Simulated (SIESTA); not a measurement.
## A series of single points on Li$_{2}$S

System: Li$_{2}$S (3 atoms in the cell).
Method: Kohn-Sham DFT of a periodic cell, AM05, PseudoDojo 0.4 standard, converted to PSML, no spin polarisation (SIESTA 5.4.2).

The 7 runs differ only in the geometry, by an even scaling of the cell at fixed fractional positions. The structure derives from an entry of the Crystallography Open Database.

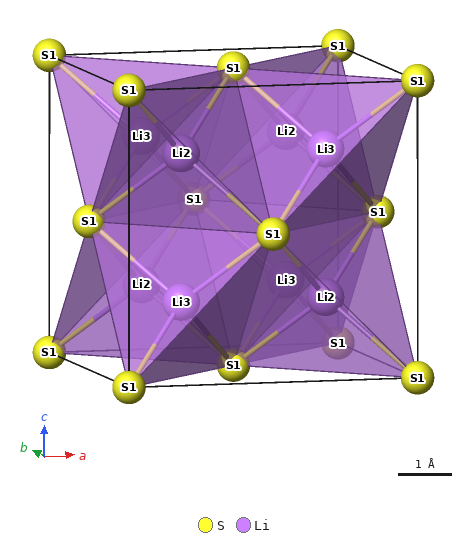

Figure 1. The structure of run 4 (polyhedral view of the cell 4 times as large as that of the calculation, set on its symmetry axes, seen slightly off an axis; polyhedra are completed across the faces of the cell; atoms are numbered from 1 in the order of the input).

## Input of run 4
```
SystemName                      Li2S
SystemLabel                     Li2S
NumberOfSpecies                 2
NumberOfAtoms                   3
%block ChemicalSpeciesLabel
  1  16 S
  2   3 Li
%endblock ChemicalSpeciesLabel

LatticeConstant                 1.0 Ang
%block LatticeVectors
     0.0000000000     2.8445000000     2.8445000000
     2.8445000000     0.0000000000     2.8445000000
     2.8445000000     2.8445000000     0.0000000000
%endblock LatticeVectors
AtomicCoordinatesFormat         Fractional
%block AtomicCoordinatesAndAtomicSpecies
     0.0000000000     0.0000000000     0.0000000000  1  S
     0.7500000000     0.7500000000     0.7500000000  2  Li
     0.2500000000     0.2500000000     0.2500000000  2  Li
%endblock AtomicCoordinatesAndAtomicSpecies

%block kgrid.MonkhorstPack
    8   0   0  0.0
    0   8   0  0.0
    0   0   8  0.0
%endblock kgrid.MonkhorstPack
XC.Functional                   GGA
XC.Authors                      AM05
PAO.BasisSize                   DZP
PAO.EnergyShift                 0.002 Ry
Mesh.Cutoff                     800 Ry
OccupationFunction              FD
ElectronicTemperature           0.05 eV
MaxSCFIterations                120
SCF.MustConverge                false
SCF.Mixer.Method                Pulay
SCF.Mixer.Weight                0.25
SCF.Mixer.History               8
SCF.DM.Tolerance                5.0e-05
SCF.H.Tolerance                 1.0e-03 eV
WriteForces                     true
Charge.Mulliken                 end
%block PAO.PolarizationScheme
  Li non-perturbative
%endblock PAO.PolarizationScheme
%block PAO.Basis
  Li 3
  n=1 0 1
    2.902
  n=2 0 2
    9.500 0.000
  n=2 1 1
    9.500
%endblock PAO.Basis
```

Command:
```bash
siesta Li2S.fdf > Li2S.out 2>&1
```

Lattice vectors (Å) and fractional positions of run 4:
```
   0.000000    2.844500    2.844500
   2.844500    0.000000    2.844500
   2.844500    2.844500    0.000000
S   0.000000  0.000000  0.000000
Li  0.750000  0.750000  0.750000
Li  0.250000  0.250000  0.250000
```

Run 3 differs from it as follows:
```diff
-     0.0000000000     2.8445000000     2.8445000000
-     2.8445000000     0.0000000000     2.8445000000
-     2.8445000000     2.8445000000     0.0000000000
+     0.0000000000     2.8254088207     2.8254088207
+     2.8254088207     0.0000000000     2.8254088207
+     2.8254088207     2.8254088207     0.0000000000
```

## Results, with one run withheld

```csv
run,volume per atom (Å³),"free energy per atom, from the lowest run given (meV)",pressure (GPa),gap on the mesh (eV)
1,14.423,15.37,3.88,3.28
2,14.730,8.90,2.89,3.30
3,15.037,?,?,?
4,15.344,1.37,1.10,3.35
5,15.650,0.00,0.34,3.37
6,15.957,0.02,−0.35,3.39
7,16.264,1.35,−1.03,3.41
```

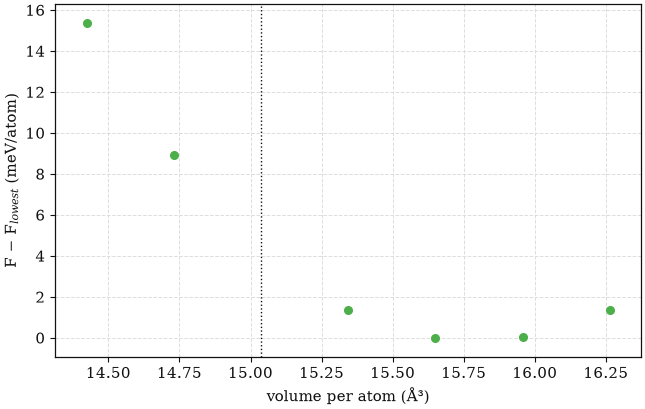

Figure 2. Free energy per atom of the runs given; the dotted line marks run 3.

Estimate the energy of run 3 from the others.

A cubic polynomial in V^(−2/3) (the Birch–Murnaghan form), fitted to the 6 runs given, misses them by at most 0.01 meV per atom. With x = V^(−2/3) − 0.16175 Å⁻², it reads F = 1.181 + 921.28 x + 1.5793e+05 x² − 1.8369e+05 x³ (meV per atom). At run 3 it gives 4.29 meV per atom, and the run itself gives 4.27. The slope of the fit gives a pressure −dF/dV of 1.95 GPa there, and the run prints 1.95 GPa. The fit has its minimum at 15.795 Å³ per atom, where V d²F/dV² gives 36.3 GPa: the bulk modulus at this level, since symmetry fixes the shape and the positions. The gap on the mesh goes, without turning, from 3.28 eV in run 1 to 3.41 eV in run 7; run 3 has 3.33 eV. These are gaps of this functional on this mesh, which can miss the band edges; they aren't the measured gap.

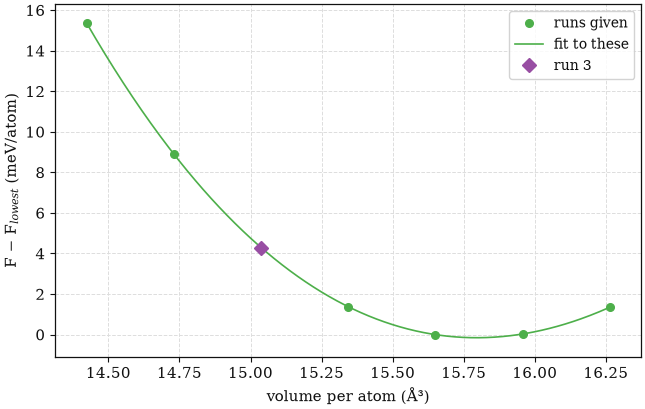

Figure 3. The fit and the withheld run.

## Some lines of the output (run 3)
```
[...]
outcell: Cell volume (Ang**3)        :     45.1101
stepf: Fermi-Dirac step function
siesta: Etot    =      -691.433648
siesta: FreeEng =      -691.433648
        iscf     Eharris(eV)        E_KS(eV)     FreeEng(eV)     dDmax    Ef(eV) dHmax(eV)
siesta: E_KS(eV) =             -691.5958
siesta: E_KS - E_eggbox =      -691.5958
siesta: Etot    =      -691.595750
siesta: FreeEng =      -691.595750
siesta:         Fermi =      -8.107818
siesta: Cell volume =         45.110110 Ang**3
    Orbital volume contribution        =           3.892434 eV
```

Notes on the run: xc_check: WARNING: Pseudopotential generated with GGA PBEsol functional. Points of doubt noted for this run: mulliken charges of long orbitals. With a small basis of atomic orbitals these values can differ much from converged plane-wave results.

Run times: 7 timed runs behind this (AM05 single point; inputs of 3 atoms) took 32 to 38 s of wall time each (median 35 s), on one thread of Intel Xeon 6975P-C (Granite Rapids). Launch command of the longest: `siesta < Li2S.fdf > Li2S.out 2>&1`. The hosts were shared with other jobs, which can slow a run.
